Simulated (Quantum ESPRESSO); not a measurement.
# Bands by layer and vacuum level of bilayer T-PtS2, part 6 of 8

Aim: the bands that angle-resolved photoemission would see on bilayer T-PtS2, and the vacuum level. Spin–orbit coupling is left out of the bands unless a step names it.

Quantum ESPRESSO 7.5; DFT, PBE, plane waves, ultrasoft GBRV pseudopotentials, scalar-relativistic.

So far. Step 2 (The crystal that the slab is cut from: self-consistent …): At this level the gap is 0.84 eV on the k-mesh of the self-consistent run, which can miss the band edges.

## 8. Projected DOS and spectra

projwfc.x splits the states by atom and shell, which the spectra need, since each shell has its own cross section.

The input, projwfc.in:

```
&projwfc
  prefix = 'pes'
  outdir = './tmp'
  filpdos = 'pes'
  ngauss = 0
  degauss = 0.00882
  DeltaE = 0.05
  Emin = -27.89
  Emax = 14.11
/
```

Started as:

```
$ OMP_NUM_THREADS=1 mpirun -n 8 projwfc.x -in projwfc.in > projwfc.out
```

What it wrote:

```text
[banner, memory and clock lines left out]
Program PROJWFC v.7.5 starts

          URL

     ./tmp/pes.save/

     IMPORTANT: XC functional enforced from input :
     Exchange-correlation= PBE
                           (   1   4   3   4   0   0   0)
     Any further DFT definition will be discarded
     Please, verify this is what you really want

     negative rho (up, down):  3.444E-01 0.000E+00

     Gaussian broadening (read from input): ngauss,degauss=   0    0.008820

     Calling projwave ....
     one sub-group per band group will be used

     linear algebra parallelized on   4 procs

  Problem Sizes
  natomwfc =           40
  nx       =           20
  nbnd     =           36
  nkstot   =           19
  npwx     =          894
  nkb      =          108

     Atomic states used for projection
     (read from pseudopotential files):

     state #   1: atom   1 (S  ), wfc  1 (l=0 m= 1)
     state #   2: atom   1 (S  ), wfc  2 (l=1 m= 1)
     state #   3: atom   1 (S  ), wfc  2 (l=1 m= 2)
     state #   4: atom   1 (S  ), wfc  2 (l=1 m= 3)
     state #   5: atom   2 (Pt ), wfc  1 (l=1 m= 1)
     state #   6: atom   2 (Pt ), wfc  1 (l=1 m= 2)
     state #   7: atom   2 (Pt ), wfc  1 (l=1 m= 3)
     state #   8: atom   2 (Pt ), wfc  2 (l=2 m= 1)
     state #   9: atom   2 (Pt ), wfc  2 (l=2 m= 2)
     state #  10: atom   2 (Pt ), wfc  2 (l=2 m= 3)
     state #  11: atom   2 (Pt ), wfc  2 (l=2 m= 4)
     state #  12: atom   2 (Pt ), wfc  2 (l=2 m= 5)
     state #  13: atom   2 (Pt ), wfc  3 (l=0 m= 1)
     state #  14: atom   2 (Pt ), wfc  4 (l=1 m= 1)
     state #  15: atom   2 (Pt ), wfc  4 (l=1 m= 2)
     state #  16: atom   2 (Pt ), wfc  4 (l=1 m= 3)
     state #  17: atom   3 (S  ), wfc  1 (l=0 m= 1)
     state #  18: atom   3 (S  ), wfc  2 (l=1 m= 1)
     state #  19: atom   3 (S  ), wfc  2 (l=1 m= 2)
     state #  20: atom   3 (S  ), wfc  2 (l=1 m= 3)
     state #  21: atom   4 (S  ), wfc  1 (l=0 m= 1)
     state #  22: atom   4 (S  ), wfc  2 (l=1 m= 1)
     state #  23: atom   4 (S  ), wfc  2 (l=1 m= 2)
     state #  24: atom   4 (S  ), wfc  2 (l=1 m= 3)
     state #  25: atom   5 (Pt ), wfc  1 (l=1 m= 1)
     state #  26: atom   5 (Pt ), wfc  1 (l=1 m= 2)
     state #  27: atom   5 (Pt ), wfc  1 (l=1 m= 3)
     state #  28: atom   5 (Pt ), wfc  2 (l=2 m= 1)
     state #  29: atom   5 (Pt ), wfc  2 (l=2 m= 2)
     state #  30: atom   5 (Pt ), wfc  2 (l=2 m= 3)
     state #  31: atom   5 (Pt ), wfc  2 (l=2 m= 4)
     state #  32: atom   5 (Pt ), wfc  2 (l=2 m= 5)
     state #  33: atom   5 (Pt ), wfc  3 (l=0 m= 1)
     state #  34: atom   5 (Pt ), wfc  4 (l=1 m= 1)
     state #  35: atom   5 (Pt ), wfc  4 (l=1 m= 2)
     state #  36: atom   5 (Pt ), wfc  4 (l=1 m= 3)
     state #  37: atom   6 (S  ), wfc  1 (l=0 m= 1)
     state #  38: atom   6 (S  ), wfc  2 (l=1 m= 1)
     state #  39: atom   6 (S  ), wfc  2 (l=1 m= 2)
     state #  40: atom   6 (S  ), wfc  2 (l=1 m= 3)

 k =   0.0000000000  0.0000000000  0.0000000000
==== e(   1) =   -51.87430 eV ====
     psi = 0.247*[#   6]+0.247*[#   7]+0.247*[#  26]+0.247*[#  27]+0.002*[#  15]
          +0.002*[#  16]+0.002*[#  35]+0.002*[#  36]
    |psi|^2 = 1.000
==== e(   2) =   -51.87430 eV ====
     psi = 0.247*[#   6]+0.247*[#   7]+0.247*[#  26]+0.247*[#  27]+0.002*[#  15]
          +0.002*[#  16]+0.002*[#  35]+0.002*[#  36]
    |psi|^2 = 1.000
==== e(   3) =   -51.87429 eV ====
     psi = 0.247*[#   6]+0.247*[#   7]+0.247*[#  26]+0.247*[#  27]+0.002*[#  15]
          +0.002*[#  16]+0.002*[#  35]+0.002*[#  36]
    |psi|^2 = 1.000
==== e(   4) =   -51.87429 eV ====
     psi = 0.247*[#   6]+0.247*[#   7]+0.247*[#  26]+0.247*[#  27]+0.002*[#  15]
          +0.002*[#  16]+0.002*[#  35]+0.002*[#  36]
    |psi|^2 = 1.000
==== e(   5) =   -51.79379 eV ====
     psi = 0.498*[#   5]+0.498*[#  25]
    |psi|^2 = 1.000
==== e(   6) =   -51.79376 eV ====
     psi = 0.498*[#   5]+0.498*[#  25]
    |psi|^2 = 1.000
==== e(   7) =   -13.28330 eV ====
     psi = 0.180*[#  17]+0.180*[#  21]+0.179*[#  13]+0.179*[#  33]+0.118*[#   1]
          +0.118*[#  37]+0.008*[#   2]+0.008*[#  38]+0.007*[#  14]+0.007*[#  34]
          +0.004*[#   8]+0.004*[#  28]+0.003*[#  18]+0.003*[#  22]
    |psi|^2 = 0.999
==== e(   8) =   -13.03347 eV ====
     psi = 0.170*[#  13]+0.170*[#  33]+0.151*[#   1]+0.151*[#  37]+0.140*[#  17]
          +0.140*[#  21]+0.019*[#  18]+0.019*[#  22]+0.010*[#   2]+0.010*[#  38]
          +0.005*[#   8]+0.005*[#  28]+0.004*[#  14]+0.004*[#  34]
    |psi|^2 = 0.998
==== e(   9) =   -11.12804 eV ====
     psi = 0.205*[#   1]+0.205*[#  37]+0.161*[#  14]+0.161*[#  34]+0.125*[#  17]
          +0.125*[#  21]+0.003*[#  13]+0.003*[#  33]+0.003*[#  18]+0.003*[#  22]
          +0.002*[#   5]+0.002*[#  25]
    |psi|^2 = 0.998
==== e(  10) =   -10.68495 eV ====
     psi = 0.199*[#  17]+0.199*[#  21]+0.173*[#   1]+0.173*[#  37]+0.122*[#  14]
          +0.122*[#  34]+0.001*[#   5]+0.001*[#  25]+0.001*[#  18]+0.001*[#  22]

    |psi|^2 = 0.998
==== e(  11) =    -4.74536 eV ====
     psi = 0.196*[#   8]+0.196*[#  28]+0.173*[#  18]+0.173*[#  22]+0.090*[#   2]
          +0.090*[#  38]+0.029*[#   1]+0.029*[#  37]+0.007*[#  17]+0.007*[#  21]
          +0.002*[#  13]+0.002*[#  33]
    |psi|^2 = 0.996
==== e(  12) =    -4.63560 eV ====
     psi = 0.130*[#  11]+0.130*[#  12]+0.130*[#  31]+0.130*[#  32]+0.044*[#   9]
          +0.044*[#  10]+0.044*[#  29]+0.044*[#  30]+0.040*[#  19]+0.040*[#  20]
          +0.040*[#  23]+0.040*[#  24]+0.035*[#   3]+0.035*[#   4]+0.035*[#  39]
          +0.035*[#  40]
    |psi|^2 = 0.993
==== e(  13) =    -4.63560 eV ====
     psi = 0.130*[#  11]+0.130*[#  12]+0.130*[#  31]+0.130*[#  32]+0.044*[#   9]
          +0.044*[#  10]+0.044*[#  29]+0.044*[#  30]+0.040*[#  19]+0.040*[#  20]
          +0.040*[#  23]+0.040*[#  24]+0.035*[#   3]+0.035*[#   4]+0.035*[#  39]
          +0.035*[#  40]
    |psi|^2 = 0.993
==== e(  14) =    -4.61881 eV ====
     psi = 0.130*[#  11]+0.130*[#  12]+0.130*[#  31]+0.130*[#  32]+0.045*[#   9]
          +0.045*[#  10]+0.045*[#  29]+0.045*[#  30]+0.038*[#  19]+0.038*[#  20]
          +0.038*[#  23]+0.038*[#  24]+0.035*[#   3]+0.035*[#   4]+0.035*[#  39]
          +0.035*[#  40]
    |psi|^2 = 0.994
==== e(  15) =    -4.61881 eV ====
     psi = 0.130*[#  11]+0.130*[#  12]+0.130*[#  31]+0.130*[#  32]+0.045*[#   9]
          +0.045*[#  10]+0.045*[#  29]+0.045*[#  30]+0.038*[#  19]+0.038*[#  20]
          +0.038*[#  23]+0.038*[#  24]+0.035*[#   3]+0.035*[#   4]+0.035*[#  39]
          +0.035*[#  40]
    |psi|^2 = 0.994
==== e(  16) =    -3.95663 eV ====
     psi = 0.258*[#   8]+0.258*[#  28]+0.124*[#   2]+0.124*[#  38]+0.065*[#  18]
          +0.065*[#  22]+0.034*[#  17]+0.034*[#  21]+0.015*[#   1]+0.015*[#  37]
[...]
+0.035*[#  40]
[...]
+0.035*[#  40]
[...]
+0.001*[#   4]+0.001*[#  39]+0.001*[#  40]
[...]
+0.005*[#  24]
[...]
+0.006*[#  40]
[...]
+0.004*[#  24]
[...]
+0.002*[#  15]+0.002*[#  16]+0.002*[#  35]+0.002*[#  36]
[...]
+0.001*[#  35]+0.001*[#  36]
[...]
+0.002*[#  36]
[...]
+0.004*[#  38]
[...]
k =   0.0000000000  0.1924500893  0.0000000000
[...]
psi = 0.248*[#   6]+0.248*[#   7]+0.248*[#  26]+0.248*[#  27]
[...]
psi = 0.248*[#   6]+0.248*[#   7]+0.248*[#  26]+0.248*[#  27]
[...]
psi = 0.498*[#   5]+0.498*[#  25]
[...]
psi = 0.498*[#   5]+0.498*[#  25]
[...]
+0.001*[#  40]
[...]
+0.001*[#  15]+0.001*[#  16]+0.001*[#  35]+0.001*[#  36]
[...]
+0.005*[#  29]+0.005*[#  30]+0.003*[#  13]+0.003*[#  33]
[...]
+0.004*[#   1]+0.004*[#  37]+0.003*[#  17]+0.003*[#  21]
[...]
+0.004*[#  29]+0.004*[#  30]+0.001*[#  13]+0.001*[#  33]
[...]
+0.003*[#  35]+0.003*[#  36]+0.002*[#   2]+0.002*[#  38]
[...]
+0.003*[#   8]+0.003*[#  28]
[...]
+0.004*[#  18]+0.004*[#  22]+0.002*[#  17]+0.002*[#  21]
[...]
+0.002*[#   3]+0.002*[#   4]+0.002*[#  39]+0.002*[#  40]
[...]
k =   0.0000000000  0.2886751340  0.0000000000
[...]
psi = 0.248*[#   6]+0.248*[#   7]+0.248*[#  26]+0.248*[#  27]
[...]
psi = 0.248*[#   6]+0.248*[#   7]+0.248*[#  26]+0.248*[#  27]
[...]
psi = 0.497*[#   5]+0.497*[#  25]
[...]
psi = 0.498*[#   5]+0.498*[#  25]
[...]
+0.002*[#  16]+0.002*[#  35]+0.002*[#  36]+0.002*[#  37]
[...]
+0.002*[#  29]+0.002*[#  30]+0.002*[#  17]+0.002*[#  21]
[...]
+0.002*[#  29]+0.002*[#  30]+0.002*[#  18]+0.002*[#  22]
[...]
+0.005*[#   2]+0.005*[#  38]
[...]
k =   0.0000000000  0.3849001786  0.0000000000
[...]
psi = 0.248*[#   6]+0.248*[#   7]+0.248*[#  26]+0.248*[#  27]
[...]
psi = 0.497*[#   5]+0.497*[#  25]
[...]
psi = 0.497*[#   5]+0.497*[#  25]
[...]
+0.002*[#  18]+0.002*[#  22]
[...]
k =   0.0000000000  0.4811252233  0.0000000000
[...]
psi = 0.496*[#   5]+0.496*[#  25]
[...]
psi = 0.496*[#   5]+0.496*[#  25]
[...]
k =   0.0000000000 -0.5773502679  0.0000000000
[...]
psi = 0.495*[#   5]+0.495*[#  25]+0.001*[#  14]+0.001*[#  34]
[...]
psi = 0.496*[#   5]+0.496*[#  25]
[...]
+0.002*[#  22]
[...]
+0.028*[#  32]
[...]
+0.030*[#  32]
[...]
+0.011*[#  36]
[...]
+0.003*[#  32]
[...]
+0.002*[#  36]
[...]
+0.008*[#  32]
[...]
psi = 0.1
[... cut ...]
[...]
+0.003*[#  12]+0.003*[#  31]+0.003*[#  32]
[...]
k =   0.1666666667  0.3849001786  0.0000000000
[...]
+0.001*[#  22]
[...]
psi = 0.248*[#   6]+0.248*[#   7]+0.248*[#  26]+0.248*[#  27]
[...]
+0.001*[#  16]+0.001*[#  35]+0.001*[#  36]
[...]
+0.001*[#  16]+0.001*[#  35]+0.001*[#  36]
[...]
psi = 0.497*[#   5]+0.497*[#  25]
[...]
psi = 0.496*[#   5]+0.496*[#  25]
[...]
+0.002*[#   2]+0.002*[#  38]
[...]
+0.002*[#  21]+0.002*[#  28]
[...]
+0.002*[#  17]+0.002*[#  21]
[...]
+0.004*[#  35]+0.004*[#  36]+0.003*[#  13]+0.003*[#  33]
[...]
+0.003*[#  17]+0.003*[#  21]+0.003*[#  18]+0.003*[#  22]
[...]
+0.005*[#  35]+0.005*[#  36]+0.002*[#   1]+0.002*[#  37]
[...]
+0.002*[#  37]+0.002*[#   8]+0.002*[#  28]
[...]
+0.005*[#  21]+0.003*[#   1]+0.003*[#  37]
[...]
+0.004*[#   1]+0.004*[#  37]+0.001*[#  13]+0.001*[#  33]
[...]
+0.003*[#  29]+0.003*[#  30]
[...]
+0.002*[#  29]+0.002*[#  30]+0.002*[#  14]+0.002*[#  34]
[...]
+0.003*[#  13]+0.003*[#  33]+0.002*[#  14]+0.002*[#  34]
[...]
+0.001*[#  33]+0.001*[#  34]
[...]
psi = 0.063*[#   3]+0.063*[#   4]+0.063*[#  39]+0.063*[#  40]+0.063*[#   9]
[...]
+0.004*[#  13]+0.004*[#  33]+0.001*[#  14]+0.001*[#  34]
[...]
psi = 0.075*[#  19]+0.075*[#  20]+0.075*[#  23]+0.075*[#  24]+0.059*[#   9]
[...]
+0.004*[#  15]+0.004*[#  16]+0.004*[#  35]+0.004*[#  36]
[...]
psi = 0.110*[#   2]+0.110*[#  38]+0.056*[#  19]+0.056*[#  20]+0.056*[#  23]
[...]
+0.001*[#  35]+0.001*[#  36]
[...]
psi = 0.136*[#  18]+0.136*[#  22]+0.057*[#   3]+0.057*[#   4]+0.057*[#  39]
[...]
+0.002*[#  35]+0.002*[#  36]
[...]
psi = 0.228*[#  13]+0.228*[#  33]+0.027*[#  19]+0.027*[#  20]+0.027*[#  23]
[...]
+0.003*[#  32]+0.001*[#  17]+0.001*[#  21]
    |psi|^2 = 0.804
==== e(  34) =     7.74960 eV ====
     psi = 0.218*[#  13]+0.218*[#  33]+0.031*[#  19]+0.031*[#  20]+0.031*[#  23]
[...]
+0.003*[#  11]+0.003*[#  12]+0.003*[#  31]+0.003*[#  32]+0.002*[#   1]
          +0.002*[#  18]+0.002*[#  22]+0.002*[#  37]
    |psi|^2 = 0.826
==== e(  35) =     8.44562 eV ====
     psi = 0.051*[#  14]+0.051*[#  34]+0.030*[#  13]+0.030*[#  33]+0.020*[#  15]
          +0.020*[#  16]+0.020*[#  35]+0.020*[#  36]+0.017*[#   1]+0.017*[#  37]
          +0.007*[#   3]+0.007*[#   4]+0.007*[#  39]+0.007*[#  40]+0.005*[#  19]
          +0.005*[#  20]+0.005*[#  23]+0.005*[#  24]+0.004*[#   2]+0.004*[#  38]
          +0.004*[#  17]+0.004*[#  21]+0.004*[#  18]+0.004*[#  22]+0.001*[#  11]
          +0.001*[#  12]+0.001*[#  31]+0.001*[#  32]
    |psi|^2 = 0.352
==== e(  36) =     8.57721 eV ====
     psi = 0.045*[#  14]+0.045*[#  34]+0.026*[#  13]+0.026*[#  33]+0.018*[#  15]
          +0.018*[#  16]+0.018*[#  35]+0.018*[#  36]+0.013*[#   1]+0.013*[#  37]
          +0.007*[#   3]+0.007*[#   4]+0.007*[#  39]+0.007*[#  40]+0.003*[#  19]
          +0.003*[#  20]+0.003*[#  23]+0.003*[#  24]+0.003*[#  18]+0.003*[#  22]
          +0.001*[#   2]+0.001*[#  38]
    |psi|^2 = 0.294

 k =   0.1666666667  0.4811252233  0.0000000000
==== e(   1) =   -51.89306 eV ====
     psi = 0.247*[#   6]+0.247*[#   7]+0.247*[#  26]+0.247*[#  27]
    |psi|^2 = 1.000
==== e(   2) =   -51.89305 eV ====
     psi = 0.248*[#   6]+0.248*[#   7]+0.248*[#  26]+0.248*[#  27]
    |psi|^2 = 1.000
==== e(   3) =   -51.88245 eV ====
     psi = 0.247*[#   6]+0.247*[#   7]+0.247*[#  26]+0.247*[#  27]
    |psi|^2 = 1.000
==== e(   4) =   -51.88244 eV ====
     psi = 0.247*[#   6]+0.247*[#   7]+0.247*[#  26]+0.247*[#  27]
    |psi|^2 = 1.000
==== e(   5) =   -51.79100 eV ====
     psi = 0.496*[#   5]+0.496*[#  25]
```

Elapsed: 1.6 s, on 8 MPI ranks of Arm Neoverse N1, shared host.

Numbers from this step:

```yaml
gap_from_the_dos_mesh: 0.911 eV
share_of_occupied_states_in_no_projected_shell: 0.0055 of the occupied states in the window
```

The DOS has structure finer than the step of the table below, so its rows give means over 2 eV, whole bins alone (the curve runs from -16.8 to 5.14 eV). Peaks (eV: height): total -12.9: 13.1, -6.0: 10.8, -4.3: 9.32, -2.8: 12.3; Pt 5d -6.0: 5.98, -4.3: 4.57, -2.9: 8.45, 1.9: 2.5; S 3p -6.0: 4.14, -1.5: 4.44, -1.0: 5.79, 1.9: 5.37; S 3s -12.9: 9.38; Pt 6p -12.9: 2.34, -6.0: 0.441, -4.3: 0.372.

Table of DOS by E, zero at the valence-band maximum; means over each step; values in states/eV/cell:

| E (eV) | total | Pt 5d | S 3p | S 3s | Pt 6p | Pt 6s |
| --- | --- | --- | --- | --- | --- | --- |
| -14 | 2.00 | 0.129 | 0.0504 | 1.26 | 0.373 | 0.191 |
| -12 | 1.98 | 0.191 | 0.0126 | 1.43 | 0.340 | 0.00666 |
| -10 | 0 | 0 | 0 | 0 | 0 | 0 |
| -8 | 0.180 | 0.0506 | 0.0978 | 0.00376 | 0.00107 | 0.0258 |
| -6 | 5.66 | 2.61 | 2.42 | 0.147 | 0.205 | 0.235 |
| -4 | 4.65 | 2.65 | 1.59 | 0.142 | 0.160 | 0.0857 |
| -2 | 6.23 | 2.69 | 2.99 | 0.147 | 0.224 | 0.131 |
| 0 | 1.42 | 0.323 | 0.997 | 0.0312 | 0.0516 | 0.00478 |
| 2 | 3.86 | 1.19 | 2.31 | 0.160 | 0.0890 | 0.0171 |
| 4 | 0.173 | 0.00192 | 0.0236 | 0.00867 | 0.0142 | 0.0461 |

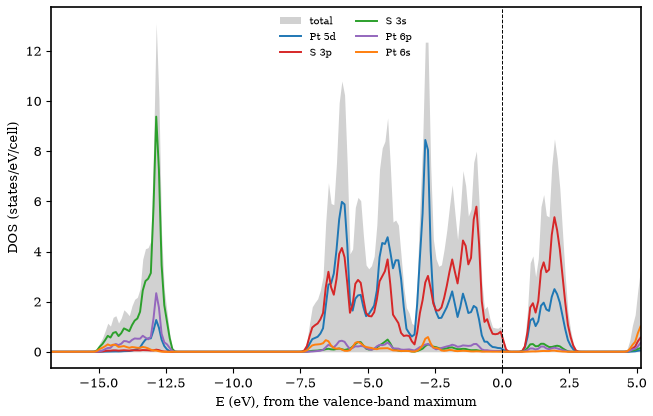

DOS, plotted against E.

Sums over each group's atoms; a table of it gives point samples, which can step over narrow peaks. Table of DOS of the group by E, zero at the valence-band maximum; 7 of 14 lines; values in states/eV:

| E (eV) | layer 2: Pt 5d | other layers: Pt 5d | layer 1: S 3p | other layers: S 3p | layer 3: S 3p | middle: S 3p | layer 1: S 3s |
| --- | --- | --- | --- | --- | --- | --- | --- |
| -16 | 0 | 0 | 0 | 0 | 0 | 0 | 0 |
| -14 | 0.0126 | 0.0126 | 0.0129 | 0.0129 | 0.0142 | 0.0142 | 0.173 |
| -12 | 2.1e-5 | 2.1e-5 | 0 | 0 | 3.1e-6 | 3.1e-6 | 4.4e-4 |
| -10 | 0 | 0 | 0 | 0 | 0 | 0 | 0 |
| -8 | 0 | 0 | 0 | 0 | 0 | 0 | 0 |
| -6 | 2.67 | 2.67 | 0.900 | 0.900 | 0.947 | 0.947 | 0.0325 |
| -4 | 1.83 | 1.83 | 0.378 | 0.378 | 0.437 | 0.437 | 0.0281 |
| -2 | 0.989 | 0.989 | 0.795 | 0.795 | 0.678 | 0.678 | 0.0460 |
| 0 | 0.0476 | 0.0476 | 0.0880 | 0.0880 | 0.162 | 0.162 | 0.00299 |
| 2 | 1.12 | 1.12 | 1.15 | 1.15 | 1.21 | 1.21 | 0.0578 |
| 4 | 0 | 0 | 0 | 0 | 0 | 0 | 0 |

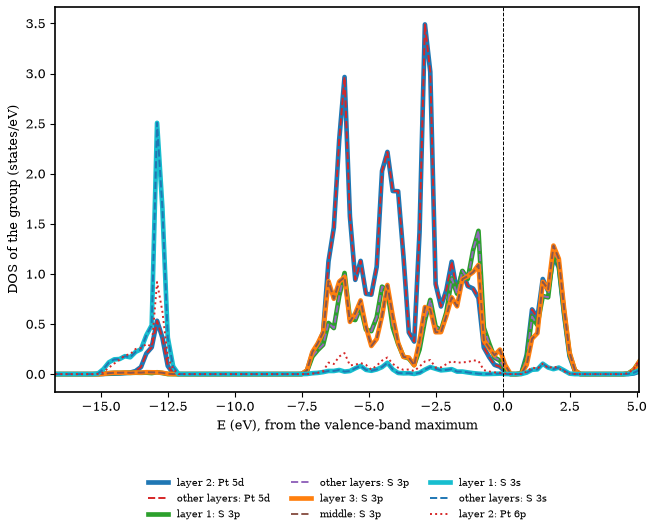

DOS of the group against E.

This run's widths, added to any smearing of the DOS itself: Gaussian 0.45 eV, Lorentzian 0.2 eV plus 0.05 an eV of depth. The intensity by binding energy, zero at the valence-band maximum; values in % of the maximum within 13 eV:

| binding energy (eV) | 21.2 eV | 100 eV | 400 eV | 1486.7 eV | 8047.8 eV |
| --- | --- | --- | --- | --- | --- |
| 0 | 10.4 | 13.3 | 15.9 | 7.17 | 6.06 |
| 2 | 65.4 | 75.5 | 83.0 | 54.9 | 51.3 |
| 4 | 79.6 | 81.1 | 82.1 | 78.4 | 77.2 |
| 6 | 90.0 | 94.4 | 98.2 | 83.7 | 81.6 |
| 8 | 4.88 | 5.83 | 6.69 | 4.80 | 4.76 |
| 10 | 1.23 | 2.69 | 3.91 | 2.31 | 2.37 |
| 12 | - | 13.7 | 24.5 | 11.9 | 12.6 |
| 14 | - | 17.8 | 33.6 | 15.6 | 17.6 |
| 16 | - | 2.17 | 3.91 | 1.89 | 2.12 |

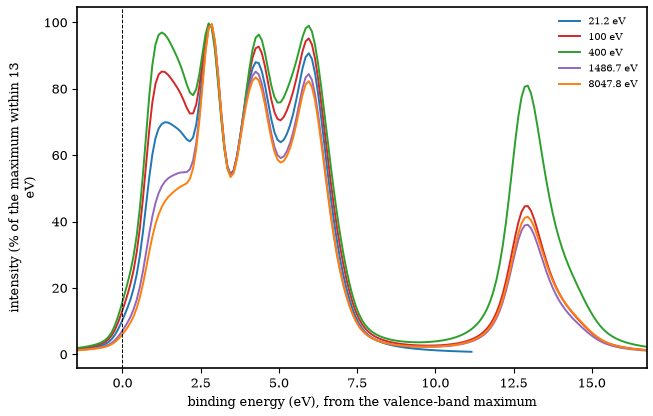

Intensity against binding energy.

Maxima picked by a test of local sharpness, so broad peaks and shoulders can be missing; peaks within 0.45 eV of a curve's cut are left out. Valence peaks, by row:

| photon energy (eV) | binding energy (eV) | height (% of the maximum within 13 eV) | main shell | its share (%) |
| --- | --- | --- | --- | --- |
| 21.2 | 5.931 | 90.79 | Pt 5d | 73.84 |
| 21.2 | 4.281 | 88.24 | Pt 5d | 76.55 |
| 21.2 | 2.831 | 100 | Pt 5d | 81.63 |
| 21.2 | 1.381 | 69.98 | Pt 5d | 52.66 |
| 100 | 12.93 | 44.86 | S 3s | 83.67 |
| 100 | 5.931 | 95.3 | Pt 5d | 58.98 |
| 100 | 4.331 | 92.92 | Pt 5d | 60.49 |
| 100 | 2.781 | 100 | Pt 5d | 67.86 |
| 100 | 1.281 | 85.29 | S 3p | 63.34 |
| 400 | 12.93 | 81.22 | S 3s | 91.44 |
| 400 | 5.931 | 99.11 | S 3p | 48.36 |
| 400 | 4.331 | 96.47 | Pt 5d | 48.08 |
| 400 | 2.781 | 100 | Pt 5d | 56.01 |
| 400 | 1.231 | 96.98 | S 3p | 72.16 |
| 1487 | 12.93 | 39.18 | S 3s | 76.02 |
| 1487 | 5.931 | 84.54 | Pt 5d | 89.48 |
| 1487 | 4.281 | 85.25 | Pt 5d | 89.39 |
| 1487 | 2.831 | 100 | Pt 5d | 92.09 |
| 8048 | 12.93 | 41.55 | S 3s | 73.25 |
| 8048 | 5.931 | 82.38 | Pt 5d | 93.67 |
| 8048 | 4.281 | 83.48 | Pt 5d | 93.12 |
| 8048 | 2.831 | 100 | Pt 5d | 93.94 |

(Continued in part 7 of 8.)

[Logs are printed without paths, hosts, clocks, repeated set-up lines and the standing remarks that a program may print on its own settings, such as how far it seeks lower states.]

[Hosts, paths, dates, database ids (printed as entryN), source tags and the programs' standing remarks are cut or masked in the printed files.]

[Maps of the electrostatic potential energy from the unnamed code leave out the sawtooth potential of an applied field or a dipole correction, so their vacuum need not be flat; work functions include it.]
